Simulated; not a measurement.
## Al2O3 (R-3c): refractive index against wavelength

The refractive index of Al2O3 (R-3c) along x below the direct gap (6.22 eV on the mesh) is read from one computed spectrum, n = √(Re ε). x, y and z are the Cartesian axes of the input cell.

Symmetry: R-3c, No. 167, trigonal system. The conventional cell has a = 4.760 Å, b = 4.760 Å, c = 12.996 Å, α = 90.00°, β = 90.00°, γ = 120.00°. Al on site c is surrounded by 6 O at 1.85 to 1.97 Å. O on site e is surrounded by 4 Al at 1.85 to 1.97 Å.

Method: PBE, independent particles, k-mesh 6×6×6 with interpolation inside its cells, Gaussian parameter 0.1 eV.

Launch of the response step: `dft run input.yaml --threads 8 --pin off --max-ram 16384MiB --backend cpu --events-out ev --progress --plain --runs-dir out`. The run took 9 s, on 8 threads of Arm Neoverse V2, on a shared host.

| wavelength (nm) | photon energy E (eV) | n |
| --- | --- | --- |
| 700 | 1.771 | 1.8366 |
| 633 | 1.959 | 1.8396 |
| 532 | 2.331 | 1.8465 |
| 450 | 2.755 | 1.8563 |
| 405 | 3.061 | 1.8646 |
| 365 | 3.397 | ? |
| 308 | 4.025 | 1.8995 |

In the single-oscillator model n² − 1 = E₀E_d/(E₀² − E²), so 1/(n² − 1) = E₀/E_d − E²/(E₀E_d) is linear in E².

Working, on the rows shown:

| x = E² (eV²) | y = 1/(n² − 1) |
| --- | --- |
| 3.13716 | 0.42139 |
| 3.83641 | 0.419441 |
| 5.43137 | 0.415013 |
| 7.59115 | 0.408856 |
| 9.37179 | 0.403758 |
| 16.2043 | 0.383421 |

Means: x̄ = 7.5954, ȳ = 0.40865. Σ(x − x̄)(y − ȳ) = -0.337, Σ(x − x̄)² = 116. Slope = -0.337 / 116 = -0.002906; intercept = ȳ − slope · x̄ = 0.43072. Turned back into n, the line misses the rows shown by at most 0.00045.

Q: Predict the last column of the withheld row from the fit.

A: At x = 11.538 the line gives y = 0.39719, that is 1.8756. The run gave 1.8752, so the interpolation is off by 0.00036, 0.6 % of the range in the table.

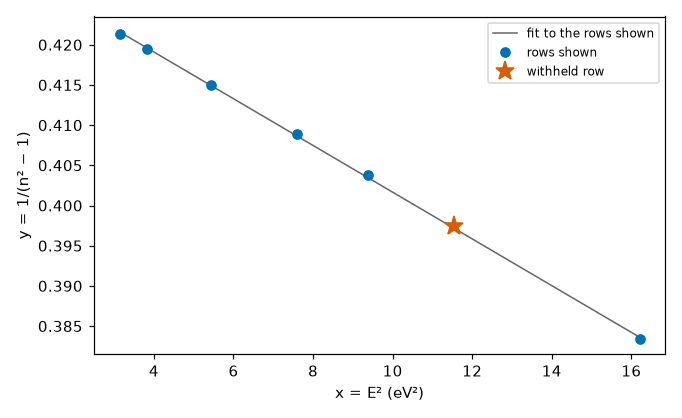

Refitted with all rows, the slope is -0.002901 and the intercept 0.43071. These give E₀ = √(intercept/−slope) = 12.19 eV and E_d = E₀/intercept = 28.3 eV; E₀ is 2.0 times the direct gap. The electronic limit at long wavelengths, without lattice vibrations, is n = √(1 + 1/intercept) = 1.823. Excitons are left out and so are local fields; PBE gaps are as a rule too small.
